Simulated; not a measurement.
## Single-point calculation, with input and output: HCl

System: HCl.
Method: RKS B3LYP-D4/def2-TZVPPD.

The input adds 3 ghost centres (basis functions without nuclei or electrons, not drawn) at the places of a partner molecule, so the energy is that in the basis of the pair. The geometry: rigid move from PBE0-D4/def2-TZVP.

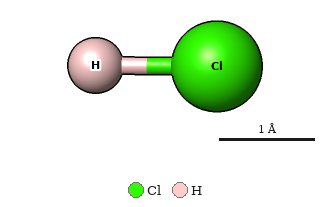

*The structure as given in the input (ball-and-stick view, seen on its broad side).*

Bond lengths as drawn: Cl–H 1.28 Å.

**Input file**
```yaml
crystal:
  periodic: [false, false, false]
  atoms:
    - {symbol: Cl, position_ang: [-0.134244, 0.354039, -2.841108]}
    - {symbol: H, position_ang: [0.020896, -0.156354, -1.675730]}
basis:
  gaussian:
    orbitals: "def2-TZVPPD.json"
    ghost_atoms:
      - {symbol: O, position_ang: [-0.065979, 0.403460, 3.399129]}
      - {symbol: C, position_ang: [0.058936, -0.101621, 2.369262]}
      - {symbol: O, position_ang: [0.185472, -0.612815, 1.336859]}
hamiltonian: {xc: {name: B3LYP}, dispersion: d4}
```

Run on 2 threads of Arm Neoverse V1, 23 GiB of memory available, shared host.

Launched with:
```bash
dft run in.yaml --threads 2 --pin off --events-out ev --progress --plain --max-ram 5222MiB
```

**The program's output**
```
Functional definition: B3LYP
  name "B3LYP"
  cite "Stephens, Devlin, Chabalowski & Frisch, J. Phys. Chem. 98, 11623 (1994) doi:10.1021/j100096a001"
  cite "Becke, Phys. Rev. A 38, 3098 (1988) doi:10.1103/PhysRevA.38.3098"
  cite "Lee, Yang & Parr, Phys. Rev. B 37, 785 (1988) doi:10.1103/PhysRevB.37.785"
  cite "Vosko, Wilk & Nusair, Can. J. Phys. 58, 1200 (1980) doi:10.1139/p80-159"
  parameter a0 = 0.2
  parameter ax = 0.72
  parameter ac = 0.81
  exchange = (1 - a0 - ax)*slater_x + ax*b88_x + a0*exact_x
  correlation = (1 - ac)*vwn_rpa_c + ac*lyp_c
913 factors; their error is unknown
mean field evaluation 1: about -12539.7437 eV, gradient 1.0e1 eV
mean field evaluation 2: about -12539.7820 eV, gradient 1.1e1 eV
mean field evaluation 4: about -12540.0093 eV, gradient 3.4e-1 eV
mean field evaluation 8: about -12540.0356 eV, gradient 7.8e-4 eV
mean field -12540.03560099 eV, -460.8378083950 hartree, gradient 4.7e-5 eV, S^2 0.000000; 0 other end points of the search recorded, 0 dependent functions left out
reference -12540.03580150 eV, -460.8378157637 hartree; 9, 9 occupied and 176, 176 virtual orbitals, 913 factors
Total energy: -12540.04499254 eV, -460.8381535280 hartree
```

**Key numbers**

| quantity | value |
| --- | --- |
| outcome | converged |
| total energy | −12540.0450 eV |
| mean-field energy | −12540.0358 eV |
| dispersion energy | −0.0092 eV |
| SCF solution under orbital rotations | stable |
| wall time | 1.8 s (CPU time 3.3 s) |
| peak memory | 0.38 GiB |
